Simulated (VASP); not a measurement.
# CsSnBr3: electric field gradients

How much do local probes of CsSnBr3 depend on the functional? The cell has space group Pm-3m, a computed entry that need not be the common form of this compound. The start is a computed cell from the Materials Project.

Main program and level: VASP 6.6.1; PBEsol; plane waves and PAW (Cs_sv, Sn_d, Br), in the first sound run; inputs show where later runs differ.

## (1) Set-up

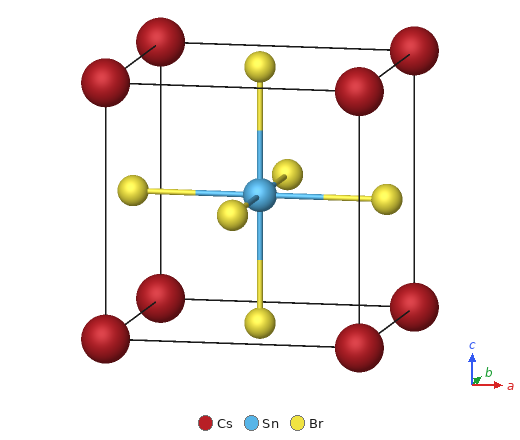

The starting structure, seen slightly off an axis (caesium red, tin blue, bromine yellow). Some periodic images of atoms are drawn too.

Coordinates:

```xyz
5
Lattice="5.8390 0.0000 0.0000 0.0000 5.8390 0.0000 0.0000 0.0000 5.8390" Properties=species:S:1:pos:R:3 pbc="T T T"
Cs    0.0000    0.0000    0.0000
Sn    2.9195    2.9195    2.9195
Br    2.9195    0.0000    2.9195
Br    2.9195    2.9195    0.0000
Br    0.0000    2.9195    2.9195
```

## (2) Relaxation

The atoms are relaxed first inside the given cell, which is kept (ISIF = 2), since local probes depend on the positions.

Input file INCAR:

```
SYSTEM = CsSnBr3
PREC = Accurate
ENCUT = 400
EDIFF = 1E-06
NELM = 100
ISMEAR = 0
SIGMA = 0.05
LREAL = .FALSE.
ALGO = Normal
GGA = PS
NBANDS = 28
LWAVE = .FALSE.
LCHARG = .FALSE.
KPAR = 2
IBRION = 2
NSW = 60
ISIF = 2
EDIFFG = -0.01
```

Input file POSCAR:

```
CsSnBr3
1.0
    5.8390056100      0.0000000000      0.0000000000
    0.0000000000      5.8390056100      0.0000000000
    0.0000000000      0.0000000000      5.8390056100
Cs Sn Br
1 1 3
Direct
    0.0000000000      0.0000000000      0.0000000000
    0.5000000000      0.5000000000      0.5000000000
    0.5000000000      0.0000000000      0.5000000000
    0.5000000000      0.5000000000      0.0000000000
    0.0000000000      0.5000000000      0.5000000000
```

Input file KPOINTS:

```
Automatic mesh
0
Gamma
4 4 4
0 0 0
```

The projector-augmented-wave data sets are Cs_sv, Sn_d and Br (PBE family, release 64).

Run with:

```
$ mpirun -np 2 vasp_std
```

Output:

```text
[banner, memory and clock lines left out]
running    2 mpi-ranks, on    1 nodes
 distrk:  each k-point on    1 cores,    2 groups
 distr:  one band on    1 cores,    1 groups

 POSCAR found type information on POSCAR CsSnBr
 POSCAR found :  3 types and       5 ions
|                                                                             |
|               ----> ADVICE to this user running VASP <----                  |
|                                                                             |
|     You enforced a specific xc type in the INCAR file but a different       |
|     [... a line on the potential file left out ...]
|     I HOPE YOU KNOW WHAT YOU ARE DOING!                                     |
|                                                                             |

 LDA part: xc-table for (Slater+PW92), standard interpolation
 POSCAR, INCAR and KPOINTS ok, starting setup
 FFT: planning ... GRIDC
 FFT: planning ... GRID_SOFT
 FFT: planning ... GRID
 WAVECAR not read
 entering main loop
       N       E                     dE             d eps       ncg     rms          rms(c)
DAV:   1     0.349251979158E+03    0.34925E+03   -0.16755E+04   560   0.125E+03
DAV:   2     0.278108221454E+02   -0.32144E+03   -0.31088E+03   672   0.285E+02
DAV:   3    -0.155919808584E+02   -0.43403E+02   -0.42514E+02   644   0.120E+02
DAV:   4    -0.171593956848E+02   -0.15674E+01   -0.15590E+01   700   0.275E+01
DAV:   5    -0.171952219634E+02   -0.35826E-01   -0.35802E-01   728   0.382E+00    0.516E+00
DAV:   6    -0.167675049970E+02    0.42772E+00   -0.75685E-01   784   0.494E+00    0.285E+00
DAV:   7    -0.167307345653E+02    0.36770E-01   -0.32325E-01   736   0.262E+00    0.946E-01
DAV:   8    -0.167357719946E+02   -0.50374E-02   -0.37500E-02   660   0.140E+00    0.161E-01
DAV:   9    -0.167361102324E+02   -0.33824E-03   -0.31203E-03   744   0.397E-01    0.763E-02
DAV:  10    -0.167364307265E+02   -0.32049E-03   -0.63332E-04   700   0.121E-01    0.443E-02
DAV:  11    -0.167364625504E+02   -0.31824E-04   -0.15489E-04   700   0.874E-02    0.893E-03
DAV:  12    -0.167364666331E+02   -0.40827E-05   -0.22519E-05   724   0.290E-02    0.103E-02
DAV:  13    -0.167364667066E+02   -0.73551E-07   -0.96784E-07   440   0.568E-03
   1 F= -.16736467E+02 E0= -.16736467E+02  d E =-.167365E+02
 curvature:   0.00 expect dE= 0.000E+00 dE for cont linesearch  0.000E+00
 trial: gam= 0.00000 g(F)=  0.000E+00 g(S)=  0.000E+00 ort = 0.000E+00 (trialstep = 0.100E+01)
 search vector abs. value=  0.100E-09
 reached required accuracy - stopping structural energy minimisation
```

It took 36 s on 2 MPI ranks of AMD EPYC 7R43, shared host; peak memory 0.44 GiB; 70 s of CPU time.

The logs omit lines about the potential files and the build; timing stands in the text.

From OUTCAR (step 2):

```text
ion  position               nearest neighbor table
   1  0.000  0.000  0.000-
   2  0.500  0.500  0.500-   3 2.92   4 2.92   5 2.92   4 2.92   3 2.92   5 2.92
   3  0.500  0.000  0.500-   2 2.92   2 2.92
   4  0.500  0.500  0.000-   2 2.92   2 2.92
   5  0.000  0.500  0.500-   2 2.92   2 2.92

  LATTYP: Found a simple cubic cell.
 ALAT       =     5.8390056100

 Subroutine GETGRP returns: Found 48 space group operations
 (whereof 48 operations were pure point group operations)

The static configuration has the point symmetry O_h .

 Found     10 irreducible k-points:

   k-points           NKPTS =     10   k-points in BZ     NKDIM =     10   number of bands    NBANDS=     28

   dimension x,y,z NGX =    40 NGY =   40 NGZ =   40
   dimension x,y,z NGXF=    80 NGYF=   80 NGZF=   80

   ENCUT  =  400.0 eV  29.40 Ry    5.42 a.u.   9.52  9.52  9.52*2*pi/ulx,y,z

   NELECT =      44.0000    total number of electrons

 k-points in reciprocal lattice and weights: Automatic mesh
   0.00000000  0.00000000  0.00000000       0.016
   0.25000000  0.00000000  0.00000000       0.094
   0.50000000  0.00000000  0.00000000       0.047
   0.25000000  0.25000000  0.00000000       0.188
   0.50000000  0.25000000  0.00000000       0.188
   0.50000000  0.50000000  0.00000000       0.047
   0.25000000  0.25000000  0.25000000       0.125
   0.50000000  0.25000000  0.25000000       0.188
   0.50000000  0.50000000  0.25000000       0.094
   0.50000000  0.50000000  0.50000000       0.016

 average (electrostatic) potential at core
       1 -49.6581       2-105.4746       3 -64.0266       4 -64.0266       5 -64.0266

 E-fermi :   2.2483

 k-point     1 :       0.0000    0.0000    0.0000
  band No.  band energies     occupation
    ...
     18      -0.9311      2.00000
     19      -0.9311      2.00000
     20      -0.8003      2.00000
     21      -0.8003      2.00000
     22      -0.8003      2.00000
     23       4.1783      0.00000
     24       5.2711      0.00000
     25       5.2711      0.00000
     26       5.9036      0.00000
     27       5.9036      0.00000
    ...

 k-point     2 :       0.2500    0.0000    0.0000
  band No.  band energies     occupation
    ...
     18      -1.0141      2.00000
     19      -1.0033      2.00000
     20      -0.8678      2.00000
     21      -0.8678      2.00000
     22      -0.7049      2.00000
     23       4.7596      0.00000
     24       5.2143      0.00000
     25       5.6623      0.00000
     26       5.7349      0.00000
     27       6.1334      0.00000
    ...

 k-point     3 :       0.5000    0.0000    0.0000
  band No.  band energies     occupation
    ...
     18      -1.1127      2.00000
     19      -1.0717      2.00000
     20      -0.9195      2.00000
     21      -0.9195      2.00000
     22       0.0591      2.00000
     23       3.4700      0.00000
     24       5.6517      0.00000
     25       6.2498      0.00000
     26       6.3377      0.00000
     27       6.3385      0.00000
    ...

  Total       -0.8054840     -0.8054840     -0.8054840     -0.0000000      0.0000000      0.0000000
  in kB       -6.4826236     -6.4826236     -6.4826236     -0.0000000      0.0000000      0.0000000
  external PRESSURE =      -6.4826236 kB  Pullay stress =       0.0000000 kB

  energy-cutoff  :      400.00
  volume of cell :      199.07
      direct lattice vectors                 reciprocal lattice vectors
     5.839005610  0.000000000  0.000000000     0.171262038  0.000000000  0.000000000
     0.000000000  5.839005610  0.000000000     0.000000000  0.171262038  0.000000000
     0.000000000  0.000000000  5.839005610     0.000000000  0.000000000  0.171262038

 POSITION                                       TOTAL-FORCE (eV/Angst)
 -----------------------------------------------------------------------------------
      0.00000      0.00000      0.00000         0.000000      0.000000      0.000000
      2.91950      2.91950      2.91950         0.000000      0.000000      0.000000
      2.91950      0.00000      2.91950         0.000000      0.000000      0.000000
      2.91950      2.91950      0.00000         0.000000      0.000000      0.000000
      0.00000      2.91950      2.91950         0.000000      0.000000      0.000000
 -----------------------------------------------------------------------------------
    total drift:                                0.000000      0.000000     -0.000000

  FREE ENERGIE OF THE ION-ELECTRON SYSTEM (eV)
  ---------------------------------------------------
  free  energy   TOTEN  =       -16.7364667066 eV

  energy  without entropy=      -16.7364667066  energy(sigma->0) =      -16.73646671

 reached required accuracy - stopping structural energy minimisation

[... 3 further parts left out ...]
```

The PAW data sets were made with PBE, which is usual practice but a small mismatch for other functionals. The run keeps the 48 symmetry operations of its start, so it cannot find a distortion of lower symmetry.

The forces vanish from the start, and no atom moves.

This step gave:

```
free energy (TOTEN) : -16.74 eV
Fermi energy        : 2.248 eV
pressure            : -0.6483 GPa
```

The forces stay under 1e-4 eV/Å.

## (3) Local probes at LDA

This step: LDA; plane waves and PAW (Cs_sv, Sn_d, Br) (VASP 6.6.1).

Field gradients probe the charge near the nuclei, so LASPH is on and the cutoff is at least 1.4 times the default of the data sets; this run is at LDA.

Input file INCAR:

```
SYSTEM = CsSnBr3
PREC = Accurate
ENCUT = 400
EDIFF = 1E-07
NELM = 100
ISMEAR = -1
SIGMA = 0.05
LREAL = .FALSE.
ALGO = Normal
GGA = CA
NBANDS = 28
LORBIT = 11
LWAVE = .FALSE.
LCHARG = .FALSE.
KPAR = 2
LEFG = .TRUE.
ICORELEVEL = 1
LASPH = .TRUE.
```

POSCAR is that of step 2.

Input file KPOINTS:

```
Automatic mesh
0
Gamma
5 5 5
0 0 0
```

Run with:

```
$ mpirun -np 2 vasp_std
```

Output:

```text
[banner, memory and clock lines left out]
running    2 mpi-ranks, on    1 nodes
 distrk:  each k-point on    1 cores,    2 groups
 distr:  one band on    1 cores,    1 groups

 POSCAR found type information on POSCAR CsSnBr
 POSCAR found :  3 types and       5 ions
 [... a notice as in an earlier step ...]

 LDA part: xc-table for (Slater(with rela. corr.)+CA(PZ))
 , standard interpolation
 POSCAR, INCAR and KPOINTS ok, starting setup
 FFT: planning ... GRIDC
 FFT: planning ... GRID_SOFT
 FFT: planning ... GRID
 WAVECAR not read
 entering main loop
       N       E                     dE             d eps       ncg     rms          rms(c)
DAV:   1     0.353590201477E+03    0.35359E+03   -0.16728E+04   560   0.126E+03
DAV:   2     0.290499217106E+02   -0.32454E+03   -0.31244E+03   676   0.301E+02
DAV:   3    -0.165224158163E+02   -0.45572E+02   -0.45130E+02   636   0.124E+02
DAV:   4    -0.183544094129E+02   -0.18320E+01   -0.18223E+01   688   0.303E+01
DAV:   5    -0.184013300741E+02   -0.46921E-01   -0.46875E-01   720   0.445E+00    0.554E+00
DAV:   6    -0.179724387641E+02    0.42889E+00   -0.81125E-01   748   0.550E+00    0.302E+00
DAV:   7    -0.179304468546E+02    0.41992E-01   -0.29213E-01   736   0.266E+00    0.933E-01
DAV:   8    -0.179285584438E+02    0.18884E-02   -0.35791E-02   700   0.156E+00    0.167E-01
DAV:   9    -0.179281473167E+02    0.41113E-03   -0.36537E-03   824   0.401E-01    0.634E-02
DAV:  10    -0.179281622978E+02   -0.14981E-04   -0.29673E-04   712   0.911E-02    0.414E-02
DAV:  11    -0.179281522318E+02    0.10066E-04   -0.77847E-05   748   0.624E-02    0.898E-03
DAV:  12    -0.179281519151E+02    0.31669E-06   -0.96093E-06   700   0.139E-02    0.667E-03
DAV:  13    -0.179281519377E+02   -0.22563E-07   -0.42605E-07   668   0.358E-03
ion   1
     0.0000000     0.0000000     0.0000000    -0.0000000     0.0000000     0.0000000
     0.0000593     0.0000000     0.0000000    -0.0000000     0.0000000     0.0000000
     0.0000817     0.0000000     0.0000000    -0.0000000     0.0000000     0.0000000
     0.0001125     0.0000000     0.0000000    -0.0000000     0.0000000     0.0000000
     0.0001549     0.0000000     0.0000000    -0.0000000     0.0000000     0.0000000

     0.0000000     0.0000000     0.0000000    -0.0000000     0.0000000     0.0000000
     0.0000593     0.0000000     0.0000000    -0.0000000     0.0000000     0.0000000
     0.0000817     0.0000000     0.0000000    -0.0000000     0.0000000     0.0000000
     0.0001125     0.0000000     0.0000000    -0.0000000     0.0000000     0.0000000
     0.0001549     0.0000000     0.0000000    -0.0000000     0.0000000     0.0000000

ion   2
     0.0000000     0.0000000     0.0000000    -0.0000000    -0.0000000    -0.0000000
     0.0000571     0.0000000     0.0000000    -0.0000000    -0.0000000    -0.0000000
     0.0000787     0.0000000     0.0000000    -0.0000000    -0.0000000    -0.0000000
     0.0001083     0.0000000     0.0000000    -0.0000000    -0.0000000    -0.0000000
     0.0001492     0.0000000     0.0000000    -0.0000000    -0.0000000    -0.0000000

     0.0000000    -0.0000000    -0.0000000     0.0000000     0.0000000    -0.0000000
     0.0000571    -0.0000000    -0.0000000     0.0000000     0.0000000    -0.0000000
     0.0000787    -0.0000000    -0.0000000     0.0000000     0.0000000    -0.0000000
     0.0001083    -0.0000000    -0.0000000     0.0000000     0.0000000    -0.0000000
     0.0001492    -0.0000000    -0.0000000     0.0000000     0.0000000    -0.0000000

ion   3
     0.0000000    -0.0000000    -0.0000000     1.6724581     0.0000000     2.8967823
     0.0000501    -0.0000000    -0.0000000     1.6724580     0.0000000     2.8967823
     0.0000689    -0.0000000    -0.0000000     1.6724580     0.0000000     2.8967823
     0.0000949    -0.0000000    -0.0000000     1.6724580     0.0000000     2.8967822
     0.0001307    -0.0000000    -0.0000000     1.6724580     0.0000000     2.8967822

     0.0000000    -0.0000000     0.0000000    94.3727502     0.0000000   163.4583982
     0.0000501    -0.0000000     0.0000000    94.3682596     0.0000000   163.4506203
     0.0000689    -0.0000000     0.0000000    94.3657528     0.0000000   163.4462784
     0.0000949    -0.0000000     0.0000000    94.3616958     0.0000000   163.4392514
     0.0001307    -0.0000000     0.0000000    94.3551618     0.0000000   163.4279342

ion   4
     0.0000000     0.0000000    -0.0000000    -3.3449161    -0.0000000    -0.0000000
     0.0000501     0.0000000    -0.0000000    -3.3449161    -0.0000000    -0.0000000
     0.0000689     0.0000000    -0.0000000    -3.3449161    -0.0000000    -0.0000000
     0.0000949     0.0000000    -0.0000000    -3.3449160    -0.0000000    -0.0000000
     0.0001307     0.0000000    -0.0000000    -3.3449159    -0.0000000    -0.0000000

     0.0000000     0.0000000    -0.0000000  -188.7455005    -0.0000000    -0.0000000
     0.0000501     0.0000000    -0.0000000  -188.7365192    -0.0000000    -0.0000000
     0.0000689     0.0000000    -0.0000000  -188.7315056    -0.0000000    -0.0000000
     0.0000949     0.0000000    -0.0000000  -188.7233915    -0.0000000    -0.0000000
     0.0001307     0.0000000    -0.0000000  -188.7103236    -0.0000000    -0.0000000

ion   5
     0.0000000    -0.0000000    -0.0000000     1.6724581    -0.0000000    -2.8967823
     0.0000501    -0.0000000    -0.0000000     1.6724580    -0.0000000    -2.8967823
     0.0000689    -0.0000000    -0.0000000     1.6724580    -0.0000000    -2.8967823
     0.0000949    -0.0000000    -0.0000000     1.6724580    -0.0000000    -2.8967822
     0.0001307    -0.0000000    -0.0000000     1.6724580    -0.0000000    -2.8967822

     0.0000000     0.0000000     0.0000000    94.3727502     0.0000000  -163.4583982
     0.0000501     0.0000000     0.0000000    94.3682596     0.0000000  -163.4506203
     0.0000689     0.0000000     0.0000000    94.3657528     0.0000000  -163.4462784
     0.0000949     0.0000000     0.0000000    94.3616958     0.0000000  -163.4392514
     0.0001307     0.0000000     0.0000000    94.3551618     0.0000000  -163.4279342

   1 F= -.17928152E+02 E0= -.17928152E+02  d E =-.428216E-08
```

Elapsed: 30 s, on 2 MPI ranks; peak memory 0.35 GiB.

Parts of OUTCAR (step 3):

```text
The static configuration has the point symmetry O_h .

 Found     10 irreducible k-points:

   NELECT =      44.0000    total number of electrons

 the core state eigenenergies are
   1-  1s -35783.7842  2s  -5607.1753  2p  -5028.5697  3s  -1160.5780  3p   -974.4790
       3d   -701.5800  4s   -213.6999  4p   -154.2207  4d    -67.6959
   2-  1s -29001.9967  2s  -4373.4360  2p  -3925.0686  3s   -839.5486  3p   -693.0977
       3d   -467.8222  4s   -128.2703  4p    -84.0270
   3-  1s -13308.5458  2s  -1725.1183  2p  -1520.5046  3s   -230.4454  3p   -165.8651
       3d    -59.1294
   4-  1s -13308.5458  2s  -1725.1183  2p  -1520.5046  3s   -230.4454  3p   -165.8651
       3d    -59.1294
   5-  1s -13308.5458  2s  -1725.1183  2p  -1520.5046  3s   -230.4454  3p   -165.8651
       3d    -59.1294

 E-fermi :   1.7692

 k-point     1 :       0.0000    0.0000    0.0000
  band No.  band energies     occupation
    ...
     18      -1.1182      2.00000
     19      -1.1182      2.00000
     20      -0.9858      2.00000
     21      -0.9858      2.00000
     22      -0.9858      2.00000
     23       3.7621      0.00000
     24       4.8959      0.00000
     25       4.8959      0.00000
     26       5.6126      0.00000
     27       5.6126      0.00000
    ...

 k-point     2 :       0.2000    0.0000    0.0000
  band No.  band energies     occupation
    ...
     18      -1.1745      2.00000
     19      -1.1720      2.00000
     20      -1.0358      2.00000
     21      -1.0358      2.00000
     22      -0.9659      2.00000
     23       4.1678      0.00000
     24       5.1347      0.00000
     25       5.2123      0.00000
     26       5.4783      0.00000
     27       5.7602      0.00000
    ...

  Total       -2.4949476     -2.4949476     -2.4949476      0.0000000      0.0000000     -0.0000000
  in kB      -20.0796127    -20.0796127    -20.0796127      0.0000000      0.0000000     -0.0000000
  external PRESSURE =     -20.0796127 kB  Pullay stress =       0.0000000 kB

  FREE ENERGIE OF THE ION-ELECTRON SYSTEM (eV)
  ---------------------------------------------------
  free  energy   TOTEN  =       -17.9281519377 eV

  energy  without entropy=      -17.9281519334  energy(sigma->0) =      -17.92815194

 Electric field gradients after diagonalization (V/A^2)
 (convention: |V_zz| > |V_xx| > |V_yy|)
----------------------------------------------------------------------
 ion       V_xx      V_yy      V_zz     asymmetry (V_yy - V_xx)/ V_zz
----------------------------------------------------------------------
   1      -0.000    -0.000    -0.000      -0.723
   2       0.000    -0.000    -0.000       0.998
   3    -119.282  -119.282   238.564       0.000
   4    -119.282  -119.282   238.564       0.000
   5    -119.282  -119.282   238.564       0.000
----------------------------------------------------------------------

 total charge
# of ion       s       p       d       tot
------------------------------------------
    1        1.887   4.665   0.013   6.565
    2        1.409   0.603  10.003  12.015
    3        1.607   3.195   0.010   4.812
    4        1.607   3.195   0.010   4.812
    5        1.607   3.195   0.010   4.812
--------------------------------------------------
tot          8.118  14.852  10.045  33.015

[... 8 parts as in an earlier step ...]

[... 5 further parts left out ...]
```

The PAW data sets were made with PBE, though LDA sets exist; this is a small mismatch.

This step gave:

```
free energy (TOTEN) : -17.93 eV
Fermi energy        : 1.769 eV
pressure            : -2.008 GPa
```

Electric field gradients, by row:

```tsv
atom	Vxx (V/Å²)	Vyy (V/Å²)	Vzz (V/Å²)	asymmetry
Cs1	0	0	0	-
Sn2	0	0	0	-
Br3	-119.3	-119.3	238.6	0
Br4	-119.3	-119.3	238.6	0
Br5	-119.3	-119.3	238.6	0
```

The largest gradient is 238.6 V/Å², at Br3.

[end of part 1 of 3]

[Lines on the potential files, build, host, timing and source positions are cut from VASP's logs without a mark.]

[Logs are printed without paths, hosts, clocks, repeated set-up lines and the standing remarks that a program may print on its own settings, such as how far it seeks lower states.]

[Hosts, paths, dates, database ids (printed as entryN), source tags and the programs' standing remarks are cut or masked in the printed files.]
